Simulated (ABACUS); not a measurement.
**Band-structure run, with input and output: RbAu**

The run: band-structure run of RbAu (Pm-3m, 2 atoms in the cell). Method and program: Kohn-Sham DFT of a periodic cell, PBEsol, unnamed-code NC PBE, no spin polarisation (ABACUS 3.10.1).

The structure derives from an entry of the Crystallography Open Database. It belongs to a series of runs on one base structure; here: bands on the converged density.

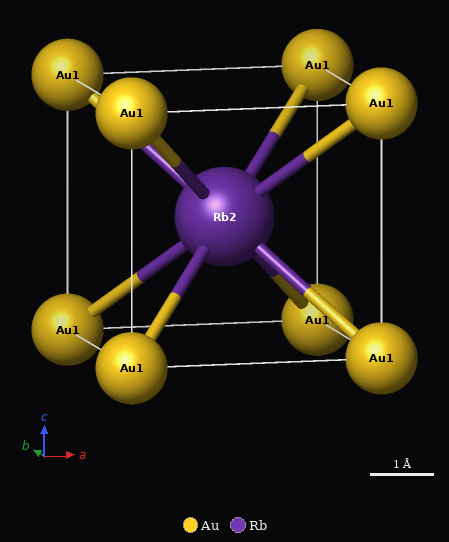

*The structure (ball-and-stick view of the cell of the calculation, seen slightly off an axis; atoms are numbered from 1 in the order of the input). An atom can appear more than once, as a periodic image.*

Near neighbours in the periodic cell (some may lie outside the picture): Au has 8 Rb at 3.55 Å; Rb has 8 Au at 3.55 Å.

## Input file
```
INPUT_PARAMETERS
suffix              RbAu
calculation         nscf
basis_type          pw
pseudo_dir          ./
symmetry            -1
dft_functional      pbesol
ecutwfc             76.0
pseudo_rcut         7
nspin               1
nbands              24
ks_solver           dav
smearing_method     fd
smearing_sigma      0.00367493
scf_thr             1e-08
scf_nmax            100
mixing_type         broyden
mixing_beta         0.7
init_chg            file
pw_diag_thr         1e-07
out_band            1
kpar                4
```

## File STRU
```
ATOMIC_SPECIES
Au 196.9666 Au.upf
Rb 85.4678 Rb.upf

LATTICE_CONSTANT
1.8897261246

LATTICE_VECTORS
4.0980000000 0.0000000000 0.0000000000
0.0000000000 4.0980000000 0.0000000000
0.0000000000 0.0000000000 4.0980000000

ATOMIC_POSITIONS
Direct

Au
0.0
1
0.0000000000 0.0000000000 0.0000000000 1 1 1

Rb
0.0
1
0.5000000000 0.5000000000 0.5000000000 1 1 1
```

## File KPT
```
K_POINTS
8
Line
0.00000000 0.00000000 0.00000000 10 // G
0.00000000 0.50000000 0.00000000 10 // X
0.50000000 0.50000000 0.00000000 10 // M
0.00000000 0.00000000 0.00000000 10 // G
0.50000000 0.50000000 0.50000000 10 // R
0.00000000 0.50000000 0.00000000 1 // X
0.50000000 0.50000000 0.00000000 10 // M
0.50000000 0.50000000 0.50000000 1 // R
```

Run as:
```bash
OMP_NUM_THREADS=1 mpirun -np 4 abacus > log
```

## Log
```
ABACUS v3.10.1

               Atomic-orbital Based Ab-initio Computation at UStc

 ------------------------------------------------------------------------------------

 READING GENERAL INFORMATION
                           global_out_dir = OUT.RbAu/
                           global_in_card = INPUT
                               pseudo_dir = ./
                              orbital_dir =
                                    DSIZE = 4
                                    GSIZE = 1

 READING UNITCELL INFORMATION
                                    ntype = 2
                  lattice constant (Bohr) = 1.88973
              lattice constant (Angstrom) = 1

 READING ATOM TYPE 1
                               atom label = Au
                      L=0, number of zeta = 1
                      L=1, number of zeta = 1
                      L=2, number of zeta = 1
             number of atom for this type = 1

 READING ATOM TYPE 2
                               atom label = Rb
                      L=0, number of zeta = 1
                      L=1, number of zeta = 1
                      L=2, number of zeta = 1
             number of atom for this type = 1

                        TOTAL ATOM NUMBER = 2
DIRECT COORDINATES
    atom                   x                   y                   z     mag                  vx                  vy                  vz
taud_Au1            0.0000000000        0.0000000000        0.0000000000  0.0000        0.0000000000        0.0000000000        0.0000000000
taud_Rb1            0.5000000000        0.5000000000        0.5000000000  0.0000        0.0000000000        0.0000000000        0.0000000000

                          Volume (Bohr^3) = 464.422
                             Volume (A^3) = 68.8201

 Lattice vectors: (Cartesian coordinate: in unit of a_0)
               +4.098                  +0                  +0
                   +0              +4.098                  +0
                   +0                  +0              +4.098
 Reciprocal vectors: (Cartesian coordinate: in unit of 2 pi/a_0)
            +0.244021                  -0                  +0
                   -0           +0.244021                  -0
                   +0                  -0           +0.244021
 The esolver type has been set to : ksdft_pw

                PAO radial cut off (Bohr) = 7

 Read in pseudopotential file is Au.upf
                     pseudopotential type = NC
          exchange-correlation functional = PBE
                 nonlocal core correction = 1
                        valence electrons = 19
                                     lmax = 3
                           number of zeta = 4
                     number of projectors = 7
                           L of projector = 0
                           L of projector = 0
                           L of projector = 1
                           L of projector = 1
                           L of projector = 2
                           L of projector = 2
                           L of projector = 3
 XC functional updated to : pbesol
          exchange-correlation functional = PBESOL
                PAO radial cut off (Bohr) = 7

 Read in pseudopotential file is Rb.upf
                     pseudopotential type = NC
          exchange-correlation functional = PBE
                 nonlocal core correction = 1
                        valence electrons = 9
                                     lmax = 3
                           number of zeta = 3
                     number of projectors = 7
                           L of projector = 0
                           L of projector = 0
                           L of projector = 1
                           L of projector = 1
                           L of projector = 2
                           L of projector = 2
                           L of projector = 3
 XC functional updated to : pbesol
          exchange-correlation functional = PBESOL
     initial pseudo atomic orbital number = 15

 SETUP THE ELECTRONS NUMBER
            electron number of element Au = 19
      total electron number of element Au = 19
            electron number of element Rb = 9
      total electron number of element Rb = 9
            AUTOSET number of electrons:  = 28
                           occupied bands = 14
                                   NBANDS = 24
                                   NLOCAL = 18

%%%%%%%%%%%%%%%%%%%%%%%%%%%%%%%%%%%%%%%%%%%%%%%%%%%%%%%%%%%%%%%%%%%%%%%%%%%%%%%%%%%%%%%%%%%%%%%%%%%%%%%%%%
 Warning: the number of valence electrons in pseudopotential > 11 for Au: [Xe] 4f14 5d10 6s1
 Warning: the number of valence electrons in pseudopotential > 1 for Rb: [Kr] 5s1
 Pseudopotentials with additional electrons can yield (more) accurate outcomes, but may be less efficient.
 If you're confident that your chosen pseudopotential is appropriate, you can safely ignore this warning.
%%%%%%%%%%%%%%%%%%%%%%%%%%%%%%%%%%%%%%%%%%%%%%%%%%%%%%%%%%%%%%%%%%%%%%%%%%%%%%%%%%%%%%%%%%%%%%%%%%%%%%%%%%

 SETUP THE PLANE WAVE BASIS
 energy cutoff for charge/potential (unit:Ry) = 304
            fft grid for charge/potential = [ 45, 45, 45 ]
                        fft grid division = [ 1, 1, 1 ]
        big fft grid for charge/potential = [ 45, 45, 45 ]
                                     nbxx = 91125
                                     nrxx = 91125

 SETUP PLANE WAVES FOR CHARGE/POTENTIAL
                    number of plane waves = 41755
                         number of sticks = 1457

 PARALLEL PW FOR CHARGE/POTENTIAL
     PROC   COLUMNS(POT)             PW
        1           1457          41755
 --------------- sum -------------------
        1           1457          41755
                            number of |g| = 387
                                  max |g| = 27.4509
                                  min |g| = 0

----------- Double Check Mixing Parameters Begin ------------
mixing_type: broyden
mixing_beta: 0.7
mixing_gg0: 1
mixing_gg0_min: 0.1
mixing_ndim: 8
----------- Double Check Mixing Parameters End ------------

 SETUP K-POINTS
                                    nspin = 1
                                   nkstot = 62
K-POINTS DIRECT COORDINATES
 KPOINTS    DIRECT_X    DIRECT_Y    DIRECT_Z  WEIGHT
       1  0.00000000  0.00000000  0.00000000  1.0000
       2  0.00000000  0.05000000  0.00000000  1.0000
       3  0.00000000  0.10000000  0.00000000  1.0000
       4  0.00000000  0.15000000  0.00000000  1.0000
       5  0.00000000  0.20000000  0.00000000  1.0000
       6  0.00000000  0.25000000  0.00000000  1.0000
       7  0.00000000  0.30000000  0.00000000  1.0000
       8  0.00000000  0.35000000  0.00000000  1.0000
       9  0.00000000  0.40000000  0.00000000  1.0000
      10  0.00000000  0.45000000  0.00000000  1.0000
      11  0.00000000  0.50000000  0.00000000  1.0000
      12  0.05000000  0.50000000  0.00000000  1.0000
      13  0.10000000  0.50000000  0.00000000  1.0000
      14  0.15000000  0.50000000  0.00000000  1.0000
      15  0.20000000  0.50000000  0.00000000  1.0000
      16  0.25000000  0.50000000  0.00000000  1.0000
      17  0.30000000  0.50000000  0.00000000  1.0000
      18  0.35000000  0.50000000  0.00000000  1.0000
      19  0.40000000  0.50000000  0.00000000  1.0000
      20  0.45000000  0.50000000  0.00000000  1.0000
      21  0.50000000  0.50000000  0.00000000  1.0000
      22  0.45000000  0.45000000  0.00000000  1.0000
      23  0.40000000  0.40000000  0.00000000  1.0000
      24  0.35000000  0.35000000  0.00000000  1.0000
      25  0.30000000  0.30000000  0.00000000  1.0000
      26  0.25000000  0.25000000  0.00000000  1.0000
      27  0.20000000  0.20000000  0.00000000  1.0000
      28  0.15000000  0.15000000  0.00000000  1.0000
      29  0.10000000  0.10000000  0.00000000  1.0000
      30  0.05000000  0.05000000  0.00000000  1.0000
[... 32 further k points ...]

           k-point number in this process = 16
       minimum distributed K point number = 15

[... K-POINTS CARTESIAN COORDINATES: 16 rows ...]

[... K-POINTS DIRECT COORDINATES: 16 rows ...]

 SETUP PLANE WAVES FOR WAVE FUNCTIONS
     energy cutoff for wavefunc (unit:Ry) = 76
              fft grid for wave functions = [ 45, 45, 45 ]
                    number of plane waves = 6031
                         number of sticks = 401

 PARALLEL PW FOR WAVE FUNCTIONS
     PROC   COLUMNS(POT)             PW
        1            401           6031
 --------------- sum -------------------
        1            401           6031

 SETUP NONLOCAL PSEUDOPOTENTIALS IN PLANE WAVE BASIS
 Au non-local projectors:
 projector 1 L=0
 projector 2 L=0
 projector 3 L=1
 projector 4 L=1
 projector 5 L=2
 projector 6 L=2
 projector 7 L=3
 Rb non-local projectors:
 projector 1 L=0
 projector 2 L=0
 projector 3 L=1
 projector 4 L=1
 projector 5 L=2
 projector 6 L=2
 projector 7 L=3
      TOTAL NUMBER OF NONLOCAL PROJECTORS = 50

 Init Non-Local PseudoPotential table :
 Init Non-Local-Pseudopotential done.

                                     npwx = 5230

 Make real space PAO into reciprocal space.
       max mesh points in Pseudopotential = 701
     dq(describe PAO in reciprocal space) = 0.01
                                    max q = 1050

 number of pseudo atomic orbitals for Au is 4
WARNING: norm of atomic wavefunction # 3 of atomic type Au is 0.999933, renormalized
WARNING: norm of atomic wavefunction # 4 of atomic type Au is 0.997778, renormalized

 number of pseudo atomic orbitals for Rb is 3
WARNING: norm of atomic wavefunction # 2 of atomic type Rb is 0.999992, renormalized
WARNING: norm of atomic wavefunction # 3 of atomic type Rb is 0.908406, renormalized

 -------------------------------------------
 NONSELF-CONSISTENT
 -------------------------------------------
                                 init_chg = file
 try to read charge from file
 Read in the charge density: OUT.RbAu//RbAu-CHARGE-DENSITY.restart

 PW ALGORITHM --------------- ION=   1  ELEC=   1--------------------------------

 k(1/62) Iter steps (avg)=12 threshold=1e-07

 k(2/62) Iter steps (avg)=24 threshold=1e-07

 k(3/62) Iter steps (avg)=20 threshold=1e-07
 k(4/62) Iter steps (avg)=14 threshold=1e-07
 k(5/62) Iter steps (avg)=13 threshold=1e-07
 k(6/62) Iter steps (avg)=13 threshold=1e-07
 k(7/62) Iter steps (avg)=13 threshold=1e-07
 k(8/62) Iter steps (avg)=16 threshold=1e-07
 k(9/62) Iter steps (avg)=14 threshold=1e-07
 k(10/62) Iter steps (avg)=16 threshold=1e-07

 k(11/62) Iter steps (avg)=14 threshold=1e-07
 k(12/62) Iter steps (avg)=19 threshold=1e-07
 k(13/62) Iter steps (avg)=22 threshold=1e-07
 k(14/62) Iter steps (avg)=16 threshold=1e-07
 k(15/62) Iter steps (avg)=14 threshold=1e-07
 k(16/62) Iter steps (avg)=12 threshold=1e-07
[... levels at 16 k points of this process ...]

 Density error is 0.00000000000
                          Error Threshold = 1.00000000000e-07
----------------------------------------------------------
     Energy           Rydberg                 eV
----------------------------------------------------------
 E_KohnSham     -349.4961223846      -4755.1386933354
 E_KS(sigma->0) -349.4959797287      -4755.1367524023
 E_Harris       -349.4961223846      -4755.1386933354
 E_band         -35.8850085263       -488.2405887359
 E_one_elec     -185.1828855215      -2519.5424151747
 E_Hartree      98.4383166635        1339.3220081518
 E_xc           -65.3948226925       -889.7422083172
 E_Ewald        -197.3564455222      -2685.1721961290
 E_entropy(-TS) -0.0002853118        -0.0038818663
 E_descf        0.0000000000         0.0000000000
 E_exx          0.0000000000         0.0000000000
 E_Fermi        0.5373260783         7.3106963490
----------------------------------------------------------

 charge density convergence is achieved
 final etot is -4755.1386933 eV
 EFERMI = 7.3106963490 eV

 STATE ENERGY(eV) AND OCCUPATIONS    NSPIN == 1
 1/16 kpoint (Cartesian) = 0.0000 0.0000 0.0000 (5185 pws)
       1       -96.7111      0.0322581
       2       -48.1314      0.0322581
       3       -48.1314      0.0322581
       4       -48.1314      0.0322581
       5       -19.6528      0.0322581
       6       -3.66042      0.0322581
       7       -3.66042      0.0322581
       8       -3.66042      0.0322581
       9        3.25688      0.0322581
      10        4.18300      0.0322581
      11        4.18300      0.0322581
      12        4.69321      0.0322581
      13        4.69322      0.0322581
      14        4.69322      0.0322581
      15        11.8622    9.43419e-42
      16        11.8622    9.43419e-42
      17        13.5395    2.54810e-56
      18        13.5395    2.54810e-56
      19        13.5395    2.54810e-56
      20        16.0142    8.14929e-78
      21        16.0901    1.78541e-78
      22        16.0901    1.78541e-78
      23        16.0901    1.78541e-78
      24        20.3292        0.00000

 2/16 kpoint (Cartesian) = 0.0000 0.012201 0.0000 (5189 pws)
       1       -96.7111      0.0322581
       2       -48.1314      0.0322581
       3       -48.1314      0.0322581
       4       -48.1314      0.0322581
       5       -19.6523      0.0322581
       6       -3.67248      0.0322581
       7       -3.65975      0.0322581
       8       -3.65975      0.0322581
       9        3.28862      0.0322581
      10        4.18548      0.0322581
      11        4.19351      0.0322581
      12        4.69157      0.0322581
      13        4.69157      0.0322581
      14        4.69410      0.0322581
      15        11.7869    4.25351e-41
      16        11.8613    9.61019e-42
      17        13.4511    1.49344e-55
      18        13.4850    7.58052e-56
      19        13.4850    7.58052e-56
      20        16.0850    1.97535e-78
      21        16.1504    5.34878e-79
      22        16.1504    5.34878e-79
      23        16.2126    1.53987e-79
      24        19.9950        0.00000

 3/16 kpoint (Cartesian) = 0.0000 0.024402 0.0000 (5201 pws)
       1       -96.7111      0.0322581
       2       -48.1315      0.0322581
       3       -48.1314      0.0322581
       4       -48.1314      0.0322581
       5       -19.6506      0.0322581
       6       -3.70715      0.0322581
       7       -3.65777      0.0322581
       8       -3.65777      0.0322581
       9        3.38215      0.0322581
      10        4.19270      0.0322581
      11        4.22472      0.0322581
      12        4.68683      0.0322581
      13        4.68683      0.0322581
      14        4.69667      0.0322581
      15        11.5220    8.51350e-39
      16        11.8586    1.01472e-41
      17        13.3381    1.42916e-54
      18        13.3381    1.42916e-54
      19        13.3458    1.22563e-54
      20        16.0704    2.64822e-78
      21        16.3183    1.86057e-80
      22        16.3183    1.86055e-80
      23        16.6793    1.36234e-83
      24        19.4776        0.00000

 4/16 kpoint (Cartesian) = 0.0000 0.036603 0.0000 (5189 pws)
       1       -96.7111      0.0322581
       2       -48.1316      0.0322581
       3       -48.1314      0.0322581
       4       -48.1314      0.0322581
       5       -19.6481      0.0322581
       6       -3.76019      0.0322581
       7       -3.65470      0.0322581
       8       -3.65470      0.0322581
       9        3.53198      0.0322581
      10        4.20401      0.0322581
      11        4.27627      0.0322581
      12        4.67952      0.0322581
      13        4.67952      0.0322581
      14        4.70069      0.0322581
      15        11.0529    1.00911e-34
      16        11.8542    1.10684e-41
      17        13.1350    8.30982e-53
      18        13.1350    8.30981e-53
      19        13.4043    3.80427e-55
      20        16.0476    4.17756e-78
      21        16.5682    1.25697e-82
      22        16.5682    1.25696e-82
      23        17.2254    2.45979e-88
      24        18.9816        0.00000

 5/16 kpoint (Cartesian) = 0.0000 0.048804 0.0000 (5185 pws)
       1       -96.7111      0.0322581
       2       -48.1317      0.0322581
       3       -48.1314      0.0322581
       4       -48.1314      0.0322581
       5       -19.6449      0.0322581
       6       -3.82546      0.0322581
       7       -3.65082      0.0322581
       8       -3.65082      0.0322581
       9        3.72703      0.0322581
      10        4.21835      0.0322581
      11        4.35039      0.0322581
      12        4.67045      0.0322581
      13        4.67045      0.0322581
      14        4.70576      0.0322581
      15        10.4585    1.47052e-29
      16        11.8485    1.23989e-41
      17        12.9101    7.46159e-51
      18        12.9101    7.46159e-51
      19        13.6340    3.85034e-57
      20        16.0189    7.41019e-78
      21        16.8792    2.49900e-85
      22        16.8792    2.49899e-85
      23        17.7321        0.00000
      24        18.5361        0.00000

 6/16 kpoint (Cartesian) = 0.0000 0.061005 0.0000 (5201 pws)
       1       -96.7111      0.0322581
       2       -48.1318      0.0322581
       3       -48.1313      0.0322581
       4       -48.1313      0.0322581
       5       -19.6413      0.0322581
       6       -3.89593      0.0322581
       7       -3.64651      0.0322581
       8       -3.64651      0.0322581
       9        3.94408      0.0322581
      10        4.23437      0.0322581
      11        4.45931      0.0322581
      12        4.66056      0.0322581
      13        4.66056      0.0322581
      14        4.71140      0.0322581
      15        9.81674    5.51318e-24
      16        11.8420    1.41379e-41
      17        12.6892    6.18444e-49
      18        12.6892    6.18444e-49
      19        13.9954    2.79262e-60
      20        15.9873    1.39646e-77
      21        17.2397    1.84657e-88
      22        17.2397    1.84656e-88
      23        18.1311        0.00000
      24        18.1503        0.00000

[... levels at 10 further k points ...]

 --------------------------------------------
 !FINAL_ETOT_IS -4755.138693335398 eV
 --------------------------------------------

 Output bands in file: OUT.RbAu/BANDS_1.dat
```

## Key numbers

- outcome: converged
- space group (tolerance 0.01 Å): Pm-3m (221)
- electrons treated: 28
- gap on the band path: 0.16 eV
- hardware: 4 threads of Intel Xeon (Sapphire Rapids), 128 GiB of memory available, shared host
- wall time: 15 s (CPU time 57 s)
- peak memory: 0.52 GiB

## Notes

Spin–orbit coupling is left out, which matters for Au.
